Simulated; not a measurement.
# Na3Al: a listed cell, distorted in several ways, part 2 of 2

How do energy, forces, pressure and gap of Na3Al change under moves of single atoms, further strains and shifts, distortions that keep the symmetry? Each case is one self-consistent run.

DFT PBE, scalar-relativistic, plane waves, PAW.

**6. One atom moved**

Against the listed cell: atom 3 (Na) moved by 0.23 Å.

Contents of input.yaml:

```yaml
crystal:
  lattice:
    - [0.0, 3.833004, 3.833004]
    - [3.833004, 0.0, 3.833004]
    - [3.833004, 3.833004, 0.0]
  atoms:
    - { symbol: Na, position: [0.25, 0.25, 0.25] }
    - { symbol: Na, position: [0.75, 0.75, 0.75] }
    - { symbol: Na, position: [0.5293503477, 0.4706496523, 0.5293503477] }
    - { symbol: Al, position: [0.0, 0.0, 0.0] }
basis:
  ecutwfc: 420
kpoints:
  mp_grid: { grid: [8, 8, 8] }
hamiltonian:
  xc: pbe
scf:
  occupations: { method: gaussian, width: 0.1 }
output:
  forces: true
  stress: true
  eigenvalues: true
  populations: true
```

Started as:

```bash
$ dft run input.yaml --threads 1 --pin off --max-ram 1331MiB --backend cpu --events-out ev --progress --plain --runs-dir out
```

Output, cut to the lines that bear on the results:

```text
Warning: RAYON_NUM_THREADS=1 ignored (pool sized by the plan → 1); use --threads N
[...]
Pseudopotentials: kind: paw
Pseudopotential: Na, paw, valence charge 9, recommended cutoff 420 eV (normal), Na.paw
Pseudopotential: Al, paw, valence charge 3, recommended cutoff 420 eV (normal), Al.paw
Functional definition: PBE
[...]
Crystal: 4 atoms, lattice volume = 112.628 Å³
Basis set: ecut = 420 eV, 2229 PW (Γ), exchange–correlation on 80×80×80 points (8 copies of the dense FFT grid, shifted against one another)
Bands: 19, of which v1, the nominal top of the filled ones, is band 15 counted from 1 (14 counted from 0)
Symmetry: 8 space group operations
Space group: I4mm (ITA 107), of the structure as read, at distance tolerance 4.8e-5 Å
k-points: 59 of 512 (time reversal used)
[...]
Entropy (-TS):   -0.012805 eV (-3.201 meV/atom)
Fermi energy:    2.881707 eV
[...]
--- Forces (eV/Å), atoms counted from 1 ---
  atom   1  Na    -0.00000000     0.11719723     0.00000000
  atom   2  Na     0.00000000     0.11719723    -0.00000000
  atom   3  Na     0.00000000    -0.24069270     0.00000000
  atom   4  Al    -0.00000000     0.00626504     0.00000000
[...]
--- Stress (GPa, compression-positive) ---
        0.129014       0.000000       0.000000
        0.000000       0.058074       0.000000
        0.000000       0.000000       0.129014
  P = ⅓ Tr σ = 0.1054 GPa (1.054 kbar)
--- Band table (eV; the first three rows and the last of 59) ---
  k-point 0: bands = ["-49.9693", "-49.5160", "-49.5148", "-21.8948", "-21.8948", "-21.8904", "-21.4496", "-21.4496", "-21.4467", "-21.4333", "-21.4318", "-21.4318", "-2.5888", "3.9164", "3.9309", "3.9309", "4.4287", "6.0733", "6.0733"]
[...]
--- Löwdin populations: 4 sites ---
  site symbol       q [e]
     0     Na      8.5532
     1     Na      8.5532
     2     Na      8.5705
     3     Al      4.2263
  spilling = 0.003225 (of n_electrons = 30.000000)
```

Run time: 23 s. Hardware: 1 thread of an x86-64 CPU, shared host; peak memory 0.44 GiB.

Site by site:

```
atom  Löwdin electrons
 Na1              8.55
 Na2              8.55
 Na3              8.57
 Al4              4.23
```

**7. Changed: eigensolver.kind davidson**

input.yaml: that of step 6 with these lines changed.

```diff
@@ -18,6 +18,6 @@
   occupations: { method: gaussian, width: 0.1 }
+  eigensolver: { kind: davidson }
 output:
   forces: true
+  eigenvalues: true
   stress: true
-  eigenvalues: true
-  populations: true
```

Started as:

```bash
$ dft run input.yaml --threads 1 --pin off --max-ram 1331MiB --backend cpu --events-out ev --progress --plain --runs-dir out
```

Output, cut to the lines that bear on the results:

```text
Warning: RAYON_NUM_THREADS=1 ignored (pool sized by the plan → 1); use --threads N
[...]
[... 4 set-up lines as earlier in the session ...]
[...]
Crystal: 4 atoms, lattice volume = 112.628 Å³
Basis set: ecut = 420 eV, 2229 PW (Γ), exchange–correlation on 80×80×80 points (8 copies of the dense FFT grid, shifted against one another)
Bands: 19, of which v1, the nominal top of the filled ones, is band 15 counted from 1 (14 counted from 0)
[... 2 set-up lines as earlier in the session ...]
k-points: 59 of 512 (time reversal used)
[...]
SCF converged after 6 iterations
Free energy (F): -4996.050341 eV
[...]
E sigma→0 (E₀):  -4996.043939 eV
Entropy (-TS):   -0.012805 eV (-3.201 meV/atom)
Fermi energy:    2.881692 eV
[...]
--- Forces (eV/Å), atoms counted from 1 ---
  atom   1  Na     0.00000000     0.11720671     0.00000000
  atom   2  Na     0.00000000     0.11720671    -0.00000000
  atom   3  Na     0.00000000    -0.24068591     0.00000000
  atom   4  Al    -0.00000000     0.00626555     0.00000000
[...]
--- Stress (GPa, compression-positive) ---
        0.129005       0.000000       0.000000
        0.000000       0.058063       0.000000
        0.000000       0.000000       0.129005
  P = ⅓ Tr σ = 0.1054 GPa (1.054 kbar)
--- Band table (eV; the first three rows and the last of 59) ---
  k-point 0: bands = ["-49.9690", "-49.5161", "-49.5148", "-21.8945", "-21.8945", "-21.8901", "-21.4497", "-21.4497", "-21.4467", "-21.4333", "-21.4318", "-21.4318", "-2.5888", "3.9164", "3.9309", "3.9309", "4.4287", "6.0733", "6.0733"]
[...]
```

Wall time 29 s (1 thread of an x86-64 CPU, shared host); peak memory 0.41 GiB.

```
    run     ending  energy change  pressure (GPa)  gap (eV)  force (eV/Å)  cycles  time
 step 6  converged              0             0.1      0.00          0.24       6  23 s
variant  converged   0.0 meV/atom             0.1      0.00          0.24       6  29 s
```

Energy and cycle count are those of the reference, so the change (solver) left the result and the number of cycles as they were.

**8. Forces of step 6**

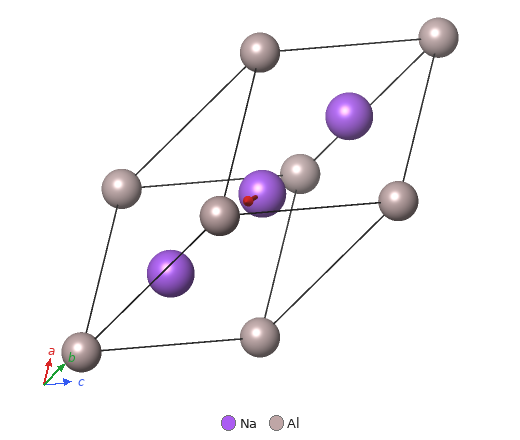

The distorted cell with the forces as red arrows; the longest stands for 0.24 eV/Å.

**9. A single atom displaced**

The change: atom 1 (Na) moved by 0.09 Å.

input.yaml: that of step 6 with these lines changed.

```diff
@@ -6,5 +6,5 @@
   atoms:
-    - { symbol: Na, position: [0.25, 0.25, 0.25] }
+    - { symbol: Na, position: [0.2310161951, 0.2572775818, 0.2617466614] }
     - { symbol: Na, position: [0.75, 0.75, 0.75] }
-    - { symbol: Na, position: [0.5293503477, 0.4706496523, 0.5293503477] }
+    - { symbol: Na, position: [0.5, 0.5, 0.5] }
     - { symbol: Al, position: [0.0, 0.0, 0.0] }
```

Started as:

```bash
$ dft run input.yaml --threads 1 --pin off --max-ram 1331MiB --backend cpu --events-out ev --progress --plain --runs-dir out
```

Output, cut to the lines that bear on the results:

```text
Warning: RAYON_NUM_THREADS=1 ignored (pool sized by the plan → 1); use --threads N
[...]
[... 4 set-up lines as earlier in the session ...]
[...]
Crystal: 4 atoms, lattice volume = 112.628 Å³
Basis set: ecut = 420 eV, 2229 PW (Γ), exchange–correlation on 80×80×80 points (8 copies of the dense FFT grid, shifted against one another)
Bands: 19, of which v1, the nominal top of the filled ones, is band 15 counted from 1 (14 counted from 0)
[... 1 set-up line as earlier in the session ...]
Space group: P1 (ITA 1), of the structure as read, at distance tolerance 4.8e-5 Å
k-points: 260 of 512 (time reversal used)
[...]
Entropy (-TS):   -0.012844 eV (-3.211 meV/atom)
Fermi energy:    2.883131 eV
[...]
--- Forces (eV/Å), atoms counted from 1 ---
  atom   1  Na    -0.10344671     0.03804409     0.06319616
  atom   2  Na     0.01642912    -0.00609851    -0.00999853
  atom   3  Na     0.03990244    -0.01826018    -0.02598978
  atom   4  Al     0.04711288    -0.01368503    -0.02720654
[...]
--- Stress (GPa, compression-positive) ---
        0.043693      -0.022858      -0.020790
       -0.022858       0.051518       0.030590
       -0.020790       0.030590       0.049356
  P = ⅓ Tr σ = 0.0482 GPa (0.482 kbar)
--- Band table (eV; the first three rows and the last of 260) ---
  k-point 0: bands = ["-49.9623", "-49.5083", "-49.5062", "-21.8892", "-21.8846", "-21.8830", "-21.4417", "-21.4388", "-21.4376", "-21.4272", "-21.4251", "-21.4244", "-2.5872", "3.9093", "3.9231", "3.9534", "4.4252", "6.0848", "6.0865"]
[...]
--- Löwdin populations: 4 sites ---
  site symbol       q [e]
     0     Na      8.5539
     1     Na      8.5541
     2     Na      8.5709
     3     Al      4.2242
  spilling = 0.003231 (of n_electrons = 30.000000)
```

It took 96 s on 1 thread of an x86-64 CPU, shared host; peak memory 0.77 GiB.

Per atom:

```
atom  Löwdin electrons
 Na1              8.55
 Na2              8.55
 Na3              8.57
 Al4              4.22
```

**10. A distortion that keeps the symmetry**

The change: strain xx, yy, zz, yz, xz, xy = -3.8, -3.8, -3.8, +0.0, +0.0, +0.0 %.

Contents of input.yaml:

```yaml
crystal:
  lattice:
    - [0.0, 3.6880397887, 3.6880397887]
    - [3.6880397887, 0.0, 3.6880397887]
    - [3.6880397887, 3.6880397887, 0.0]
  atoms:
    - { symbol: Na, position: [0.25, 0.25, 0.25] }
    - { symbol: Na, position: [0.75, 0.75, 0.75] }
    - { symbol: Na, position: [0.5, 0.5, 0.5] }
    - { symbol: Al, position: [0.0, 0.0, 0.0] }
basis:
  ecutwfc: 420
kpoints:
  mp_grid: { grid: [10, 10, 10] }
hamiltonian:
  xc: pbe
scf:
  occupations: { method: gaussian, width: 0.1 }
output:
  forces: true
  stress: true
  eigenvalues: true
```

Started as:

```bash
$ dft run input.yaml --threads 1 --pin off --max-ram 1331MiB --backend cpu --events-out ev --progress --plain --runs-dir out
```

Output, cut to the lines that bear on the results:

```text
Warning: RAYON_NUM_THREADS=1 ignored (pool sized by the plan → 1); use --threads N
[...]
[... 4 set-up lines as earlier in the session ...]
[...]
Crystal: 4 atoms, lattice volume = 100.327 Å³
Basis set: ecut = 420 eV, 1917 PW (Γ), exchange–correlation on 72×72×72 points (8 copies of the dense FFT grid, shifted against one another)
Bands: 19, of which v1, the nominal top of the filled ones, is band 15 counted from 1 (14 counted from 0)
[... 1 set-up line as earlier in the session ...]
Space group: Fm-3m (ITA 225), of the structure as read, at distance tolerance 4.6e-5 Å
k-points: 47 of 1000
[...]
SCF iter   1: F=—  HF=-4995.998035 eV  |F-HF|=—  |Δ(HF+E_count)|=         —  Δρ=8.75e-4  dr2=8.65e-4  ethr=1.77e-3  ⟨swp⟩=5.3  Hψ=3996  notcnv=0
[...]
SCF converged after 7 iterations
Free energy (F): -4995.997158 eV
[...]
E sigma→0 (E₀):  -4995.991590 eV
Entropy (-TS):   -0.011135 eV (-2.784 meV/atom)
Fermi energy:    3.507221 eV
[...]
--- Forces (eV/Å), atoms counted from 1 ---
  atom   1  Na     0.00000000     0.00000000     0.00000000
  atom   2  Na     0.00000000     0.00000000    -0.00000000
  atom   3  Na     0.00000000    -0.00000000    -0.00000000
  atom   4  Al    -0.00000000     0.00000000    -0.00000000
[...]
--- Stress (GPa, compression-positive) ---
        2.315157      -0.000000       0.000000
       -0.000000       2.315157       0.000000
        0.000000       0.000000       2.315157
  P = ⅓ Tr σ = 2.3152 GPa (23.152 kbar)
--- Band table (eV; the first three rows and the last of 47) ---
  k-point 0: bands = ["-49.2084", "-48.7326", "-48.7304", "-21.1359", "-21.1359", "-21.1359", "-20.6713", "-20.6713", "-20.6713", "-20.6502", "-20.6502", "-20.6502", "-2.2025", "4.6814", "4.6814", "4.6814", "5.6897", "6.9286", "6.9286"]
[...]
```

Run time: 8.2 s. Hardware: 1 thread of an x86-64 CPU, shared host; peak memory 0.39 GiB.

**11. Results**

This closing draws on all 2 parts.

| step | case | energy (meV/atom) | pressure (GPa) | largest force (eV/Å) | gap on the mesh (eV) |
| --- | --- | --- | --- | --- | --- |
| 2 | a distortion that keeps the symmetry | +0.0 | 1.4 | 0.00 | 0.00 |
| 4 | a change within a subgroup | +8.4* | 1.7 | 0.18 | 0.00 |
| 5 | a distortion that keeps the symmetry | +6.6 | -1.3 | 0.00 | 0.00 |
| 6 | one atom moved | -1.2* | 0.1 | 0.24 | 0.00 |
| 9 | a single atom displaced | -6.5* | 0.0 | 0.13 | 0.00 |
| 10 | a distortion that keeps the symmetry | +11.9 | 2.3 | 0.00 | 0.00 |

Energies are counted from step 2, with the smearing taken to zero; a star marks another k mesh, which can shift energies by itself, so starred rows don't rank against the others. A gap of 0.00 means none on the mesh at this level.

Among the distorted cells of the listed formula and level the largest force, 0.24 eV/Å, acts on Na3 in step 6. The pressure is 2.3 GPa in the smallest cell and -1.3 GPa in the largest; between them shape and moved atoms count too. The distorted cells of the listed formula and level show no gap on the mesh.
